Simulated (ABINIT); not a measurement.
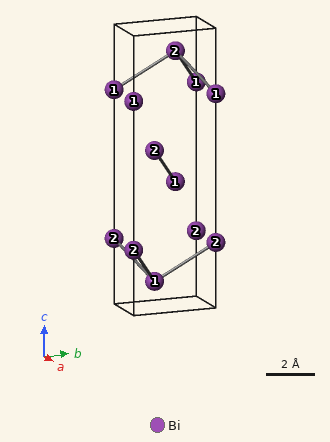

Fig. 1: The structure (ball-and-stick view of the cell 3 times as large as that of the calculation, set on its symmetry axes, seen slightly off an axis; atoms are numbered from 1 in the order of the input). Near neighbours in the crystal (not all of them lie inside the picture): Bi has 3 Bi at 3.06 Å.

Run report: Bi, band-structure run (part 1 of 3)

System: Bi (R-3m, 2 atoms in the cell).
Method: Kohn-Sham DFT of a periodic cell, PBE, JTH PAW PBE v2.0, no spin polarisation (ABINIT 10.8.3).

The structure derives from an entry of the Crystallography Open Database.

Input:
```
ndtset 2

pp_dirpath "./"
pseudos "Bi.GGA_PBE-JTH.xml"

acell 4.7289800521 4.7289800521 4.7289800521 Angstrom
rprim
     0.4794902865     0.2768338460     0.8327377059
    -0.4794902865     0.2768338460     0.8327377059
     0.0000000000    -0.5536676920     0.8327377059
ntypat 1
znucl 83
natom 2
typat 1 1
xred
     0.7660000000     0.7660000000     0.7660000000
     0.2340000000     0.2340000000     0.2340000000

ecut 22.0
pawecutdg 44.0
pawxcdev 0

ixc 11

occopt 3
tsmear 0.05 eV

nstep 100

iomode 3
prtwf 0
prteig 0
prtebands 0
prtden1 1

kptopt1 1
ngkpt1 7 7 7
nshiftk1 1
shiftk1 0.0 0.0 0.0
nband1 19
tolvrs1 1.0e-9

iscf2 -2
getden2 1
nband2 25
nbdbuf2 4
tolwfr2 1.0e-11
kptopt2 -2
ndivsm2 8
prteig2 1
prtvol2 -3
kptbounds2
     0.0000000000     0.0000000000     0.0000000000
     0.5000000000     0.0000000000     0.0000000000
     0.5000000000     0.2403434496    -0.2403434496
```

Run on 1 thread of Arm Neoverse V1, 24 GiB of memory available, shared host.

Launched with:
```bash
abinit run.abi > log 2>&1
```

Log:
```
.Version 10.8.3 of ABINIT
 DATASET    1 : space group R-3 m (#166); Bravais hR (rhombohedral)
================================================================================
 Values of the parameters that define the memory need for DATASET  1.
     intxc =       0    ionmov =       0      iscf =      17    lmnmax =      18
     lnmax =       6     mgfft =      40  mpssoang =       3    mqgrid =    3001
     natom =       2  nloc_mem =       2    nspden =       1   nspinor =       1
    nsppol =       1      nsym =      12    n1xccc =       1    ntypat =       1
    occopt =       3   xclevel =       2
       mpw =        2353          nfft =       64000          nkpt =          44
 PAW method is used; the additional fine FFT grid is defined by:
   mgfftf=        54    nfftf =    157464
================================================================================
================================================================================

 DATASET    2 : space group R-3 m (#166); Bravais hR (rhombohedral)
================================================================================
 Values of the parameters that define the memory need for DATASET  2.
     intxc =       0    ionmov =       0      iscf =      -2    lmnmax =      18
     lnmax =       6     mgfft =      40  mpssoang =       3    mqgrid =    3001
     natom =       2  nloc_mem =       2    nspden =       1   nspinor =       1
    nsppol =       1      nsym =      12    n1xccc =       1    ntypat =       1
    occopt =       3   xclevel =       2
       mpw =        2350          nfft =       64000          nkpt =          19
 PAW method is used; the additional fine FFT grid is defined by:
   mgfftf=        54    nfftf =    157464
================================================================================
================================================================================

--------------------------------------------------------------------------------
------------- Echo of variables that govern the present computation ------------
--------------------------------------------------------------------------------
 -outvars: echo values of preprocessed input variables --------
            acell      8.9364771534E+00  8.9364771534E+00  8.9364771534E+00 Bohr
              amu      2.08980370E+02
             ecut      2.20000000E+01 Hartree
           getden1          0
           getden2          1
             iscf1         17
             iscf2         -2
              ixc          11
           jdtset        1    2
           kptopt1          1
           kptopt2         -2
         kptrlatt        7    0    0      0    7    0      0    0    7
          kptrlen1     5.99893559E+01
          kptrlen2     3.00000000E+01
            natom           2
            nband1         19
            nband2         25
           nbdbuf1          0
           nbdbuf2          4
           ndtset           2
           ndivsm1          0
           ndivsm2          8
            ngfft          40      40      40
          ngfftdg          54      54      54
             nkpt1         44
             nkpt2         19
            nstep         100
             nsym          12
           ntypat           1
           occopt           3
        pawecutdg      4.40000000E+01 Hartree
         pawxcdev           0
        prtebands           0
           prteig1          0
           prteig2          1
           prtvol1          0
           prtvol2         -3
            prtwf           0
            rprim      4.7949028650E-01  2.7683384600E-01  8.3273770590E-01
                      -4.7949028650E-01  2.7683384600E-01  8.3273770590E-01
                       0.0000000000E+00 -5.5366769200E-01  8.3273770590E-01
           shiftk1     0.00000000E+00  0.00000000E+00  0.00000000E+00
           shiftk2     5.00000000E-01  5.00000000E-01  5.00000000E-01
          spgroup         166
           tolvrs1     1.00000000E-09
           tolvrs2     0.00000000E+00
           tolwfr1     0.00000000E+00
           tolwfr2     1.00000000E-11
           tsmear      1.83746611E-03 Hartree
            typat      1  1
           useylm           1
           xangst     -3.1697400823E-17  2.2722713936E-18  9.0495239996E+00
                      -8.5803543828E-17  1.1522867326E-16  2.7644759999E+00
            xcart     -5.9899406458E-17  4.2939706176E-18  1.7101121929E+01
                      -1.6214519847E-16  2.1775063431E-16  5.2241025214E+00
             xred      7.6600000000E-01  7.6600000000E-01  7.6600000000E-01
                       2.3400000000E-01  2.3400000000E-01  2.3400000000E-01
            znucl       83.00000

================================================================================

 chkinp: Checking input parameters for consistency, jdtset=   1.

 chkinp: Checking input parameters for consistency, jdtset=   2.

================================================================================
== DATASET  1 ==================================================================

--- !DatasetInfo
iteration_state: {dtset: 1, }
dimensions: {natom: 2, nkpt: 44, mband: 19, nsppol: 1, nspinor: 1, nspden: 1, mpw: 2353, }
cutoff_energies: {ecut:  22.0, pawecutdg:  44.0, }
electrons: {nelect:   3.00000000E+01, charge:   0.00000000E+00, occopt:   3.00000000E+00, tsmear:   1.83746611E-03, }
meta: {optdriver: 0, ionmov: 0, optcell: 0, iscf: 17, paral_kgb: 0, }
...

 Exchange-correlation functional for the present dataset will be:
  GGA: Perdew-Burke-Ernzerhof functional - ixc=11
  J.P.Perdew, K.Burke, M.Ernzerhof, PRL 77, 3865 (1996)

 Real(R)+Recip(G) space primitive vectors, cartesian coordinates (Bohr,Bohr^-1):
 R(1)=  4.2849540  2.4739193  7.4417415  G(1)=  0.1166874  0.0673695  0.0447924
 R(2)= -4.2849540  2.4739193  7.4417415  G(2)= -0.1166874  0.0673695  0.0447924
 R(3)=  0.0000000 -4.9478387  7.4417415  G(3)=  0.0000000 -0.1347390  0.0447924
 Unit cell volume ucvol=  4.7332291E+02 bohr^3
 Angles (23,13,12)=  5.73042342E+01  5.73042342E+01  5.73042342E+01 degrees

 Coarse grid specifications (used for wave-functions):

 getcut: wavevector=  0.0000  0.0000  0.0000  ngfft=  40  40  40
         ecut(hartree)=     22.000   => boxcut(ratio)=   2.12012

 Fine grid specifications (used for densities):

 getcut: wavevector=  0.0000  0.0000  0.0000  ngfft=  54  54  54
         ecut(hartree)=     44.000   => boxcut(ratio)=   2.02415

--- Pseudopotential description ------------------------------------------------
- pspini: atom type   1  psp file is ./Bi.GGA_PBE-JTH.xml
 Pseudopotential format is: paw10
 basis_size (lnmax)=  6 (lmn_size= 18), orbitals=   0   0   1   1   2   2
 Spheres core radius: rc_sph= 2.41230754
 Shapefunction is BESSEL type: shapef(r,l)=aa(1,l)*jl(q(1,l)*r)+aa(2,l)*jl(q(2,l)*r)
 Radius for shape functions =  2.20555141
 Compensation charge density is not taken into account in XC energy/potential

   1.67785748E+03                                ecore*ucvol(ha*bohr**3)
--------------------------------------------------------------------------------

================================================================================

--- !BeginCycle
iteration_state: {dtset: 1, }
solver: {iscf: 17, nstep: 100, nline: 4, wfoptalg: 10, }
tolerances: {tolvrs: 1.00E-09, }
...

     iter   Etot(hartree)      deltaE(h)  residm     nres2
 ETOT  1  -142.18300531903    -1.422E+02 2.786E+00 3.306E+00
 ETOT  2  -144.30504266538    -2.122E+00 3.047E-01 1.106E+00
 ETOT  3  -144.30970809360    -4.665E-03 6.811E-02 4.255E-01
 ETOT  4  -144.30931330871     3.948E-04 2.019E-02 8.666E-02
 ETOT  5  -144.30902143023     2.919E-04 9.067E-03 7.431E-03
 ETOT  6  -144.30902455900    -3.129E-06 2.328E-02 7.822E-04
 ETOT  7  -144.30903155875    -7.000E-06 4.488E-03 3.267E-05
 ETOT  8  -144.30903204492    -4.862E-07 8.548E-03 3.117E-06
 ETOT  9  -144.30903211104    -6.612E-08 8.313E-04 4.909E-07
 ETOT 10  -144.30903211335    -2.314E-09 4.524E-04 2.834E-08
 ETOT 11  -144.30903211403    -6.846E-10 1.352E-04 6.839E-09
 ETOT 12  -144.30903211405    -1.305E-11 6.725E-05 4.816E-10

 At SCF step   12       nres2   =  4.82E-10 < tolvrs=  1.00E-09 =>converged.

 Cartesian components of stress tensor (hartree/bohr^3)
  sigma(1 1)= -7.35471841E-05  sigma(3 2)=  0.00000000E+00
  sigma(2 2)= -7.35471849E-05  sigma(3 1)=  0.00000000E+00
  sigma(3 3)= -6.64858280E-05  sigma(2 1)=  0.00000000E+00

--- !ResultsGS
iteration_state: {dtset: 1, }
comment   : Summary of ground state results
lattice_vectors:
- [  4.2849540,   2.4739193,   7.4417415, ]
- [ -4.2849540,   2.4739193,   7.4417415, ]
- [  0.0000000,  -4.9478387,   7.4417415, ]
lattice_lengths: [   8.93648,    8.93648,    8.93648, ]
lattice_angles: [ 57.304,  57.304,  57.304, ] # degrees, (23, 13, 12)
lattice_volume:   4.7332291E+02
convergence: {deltae: -1.305E-11, res2:  4.816E-10, residm:  6.725E-05, diffor: null, }
etotal    :  -1.44309032E+02
entropy   :   0.00000000E+00
fermie    :   2.30038499E-01
cartesian_stress_tensor: # hartree/bohr^3
- [ -7.35471841E-05,   0.00000000E+00,   0.00000000E+00, ]
- [  0.00000000E+00,  -7.35471849E-05,   0.00000000E+00, ]
- [  0.00000000E+00,   0.00000000E+00,  -6.64858280E-05, ]
pressure_GPa:   2.0946E+00
xred      :
- [  7.6600E-01,   7.6600E-01,   7.6600E-01, Bi]
- [  2.3400E-01,   2.3400E-01,   2.3400E-01, Bi]
cartesian_forces: # hartree/bohr
- [  8.77460335E-19,   7.01562034E-19,  -4.01847920E-03, ]
- [ -8.77460335E-19,  -7.01562034E-19,   4.01847920E-03, ]
force_length_stats: {min:   4.01847920E-03, max:   4.01847920E-03, mean:   4.01847920E-03, }
...

 Integrated electronic density in atomic spheres:
 ------------------------------------------------
 Atom  Sphere_radius  Integrated_density
    1        2.41231         12.17387935
    2        2.41231         12.17387935

================================================================================

 ----iterations are completed or convergence reached----

 Mean square residual over all n,k,spin=   14.042E-08; max=  67.253E-06
 reduced coordinates (array xred) for    2 atoms
       0.766000000000      0.766000000000      0.766000000000
       0.234000000000      0.234000000000      0.234000000000
 rms dE/dt=  2.9904E-02; max dE/dt=  2.9904E-02; dE/dt below (all hartree)
    1       0.029904483342      0.029904483342      0.029904483342
    2      -0.029904483342     -0.029904483342     -0.029904483342

 cartesian coordinates (angstrom) at end:
    1     -0.00000000000000     0.00000000000000     9.04952399961535
    2     -0.00000000000000     0.00000000000000     2.76447599988250

 cartesian forces (hartree/bohr) at end:
    1      0.00000000000000     0.00000000000000    -0.00401847919720
    2     -0.00000000000000    -0.00000000000000     0.00401847919720
 frms,max,avg= 2.3200700E-03 4.0184792E-03   0.000E+00  0.000E+00  0.000E+00 h/b

 cartesian forces (eV/Angstrom) at end:
    1      0.00000000000000     0.00000000000000    -0.20663850857080
    2     -0.00000000000000    -0.00000000000000     0.20663850857080
 frms,max,avg= 1.1930280E-01 2.0663851E-01   0.000E+00  0.000E+00  0.000E+00 e/A
 length scales=  8.936477153350  8.936477153350  8.936477153350 bohr
              =  4.728980052100  4.728980052100  4.728980052100 angstroms
 Fermi (or HOMO) energy (hartree) =   0.23004   Average Vxc (hartree)=  -0.32606
 Eigenvalues (hartree) for nkpt=  44  k points:
 kpt#   1, nband= 19, wtk=  0.00292, kpt=  0.0000  0.0000  0.0000 (reduced coord)
  -0.60946   -0.60946   -0.60399   -0.60399   -0.60340   -0.59715   -0.59668   -0.59668
  -0.59195   -0.59195   -0.24875   -0.04035    0.17915    0.18850    0.18850    0.32539
   0.34274    0.34274    0.44197
      occupation numbers for kpt#   1
   2.00000    2.00000    2.00000    2.00000    2.00000    2.00000    2.00000    2.00000
   2.00000    2.00000    2.00000    2.00000    2.00000    2.00000    2.00000    0.00000
   0.00000    0.00000    0.00000
 prteigrs : prtvol=0 or 1, do not print more k-points.

--- !EnergyTerms
iteration_state     : {dtset: 1, }
comment             : Components of total free energy in Hartree
kinetic             :  9.38067014544791E+00
hartree             :  3.99241616736891E+01
xc                  : -5.08974268501768E+00
Ewald energy        : -1.02660380802320E+02
psp_core            :  3.54484736612755E+00
local_psp           : -1.29194479733517E+02
PAW spherical_terms :  3.97859486445855E+01
internal            : -1.44308975391005E+02
'-kT*entropy'       : -4.92282177955731E-05
total_energy        : -1.44309024619223E+02
total_energy_eV     : -3.92684860769445E+03
...

--- !EnergyTermsDC
iteration_state     : {dtset: 1, }
comment             : '"Double-counting" decomposition of free energy'
band_energy         : -1.17236418873927E+01
Ewald energy        : -1.02660380802320E+02
psp_core            :  3.54484736612755E+00
xc_dc               : -3.92875221073901E+01
PAW spherical_terms :  5.81771454514565E+00
internal            : -1.44308982885830E+02
'-kT*entropy'       : -4.92282177955731E-05
total_energy_dc     : -1.44309032114047E+02
total_energy_dc_eV  : -3.92684881163902E+03
...

--- !EnergyTermsWithPAWCore
iteration_state     : {dtset: 1, }
comment             : 'Components of total free energy, including PAW core contributions'
Total energy        : -4.30618248752116E+04
Total energy DC     : -4.30618248827065E+04
Total energy (eV)   : -1.17177194913618E+06
Total energy DC (eV): -1.17177194934012E+06
...

 Cartesian components of stress tensor (hartree/bohr^3)
  sigma(1 1)= -7.35471841E-05  sigma(3 2)=  0.00000000E+00
  sigma(2 2)= -7.35471849E-05  sigma(3 1)=  0.00000000E+00
  sigma(3 3)= -6.64858280E-05  sigma(2 1)=  0.00000000E+00

-Cartesian components of stress tensor (GPa)         [Pressure=  2.0946E+00 GPa]
- sigma(1 1)= -2.16383286E+00  sigma(3 2)=  0.00000000E+00
- sigma(2 2)= -2.16383289E+00  sigma(3 1)=  0.00000000E+00
- sigma(3 3)= -1.95608059E+00  sigma(2 1)=  0.00000000E+00

================================================================================
== DATASET  2 ==================================================================

--- !DatasetInfo
iteration_state: {dtset: 2, }
dimensions: {natom: 2, nkpt: 19, mband: 25, nsppol: 1, nspinor: 1, nspden: 1, mpw: 2350, }
cutoff_energies: {ecut:  22.0, pawecutdg:  44.0, }
electrons: {nelect:   3.00000000E+01, charge:   0.00000000E+00, occopt:   3.00000000E+00, tsmear:   1.83746611E-03, }
meta: {optdriver: 0, ionmov: 0, optcell: 0, iscf: -2, paral_kgb: 0, }
...

 mkfilename : getden/=0, take file _DEN from output of DATASET   1.

 Exchange-correlation functional for the present dataset will be:
  GGA: Perdew-Burke-Ernzerhof functional - ixc=11
  J.P.Perdew, K.Burke, M.Ernzerhof, PRL 77, 3865 (1996)

 Real(R)+Recip(G) space primitive vectors, cartesian coordinates (Bohr,Bohr^-1):
 R(1)=  4.2849540  2.4739193  7.4417415  G(1)=  0.1166874  0.0673695  0.0447924
 R(2)= -4.2849540  2.4739193  7.4417415  G(2)= -0.1166874  0.0673695  0.0447924
 R(3)=  0.0000000 -4.9478387  7.4417415  G(3)=  0.0000000 -0.1347390  0.0447924
 Unit cell volume ucvol=  4.7332291E+02 bohr^3
 Angles (23,13,12)=  5.73042342E+01  5.73042342E+01  5.73042342E+01 degrees

 Coarse grid specifications (used for wave-functions):

 getcut: wavevector=  0.0000  0.0000  0.0000  ngfft=  40  40  40
         ecut(hartree)=     22.000   => boxcut(ratio)=   2.12012

 Fine grid specifications (used for densities):

 getcut: wavevector=  0.0000  0.0000  0.0000  ngfft=  54  54  54
         ecut(hartree)=     44.000   => boxcut(ratio)=   2.02415
--------------------------------------------------------------------------------
```
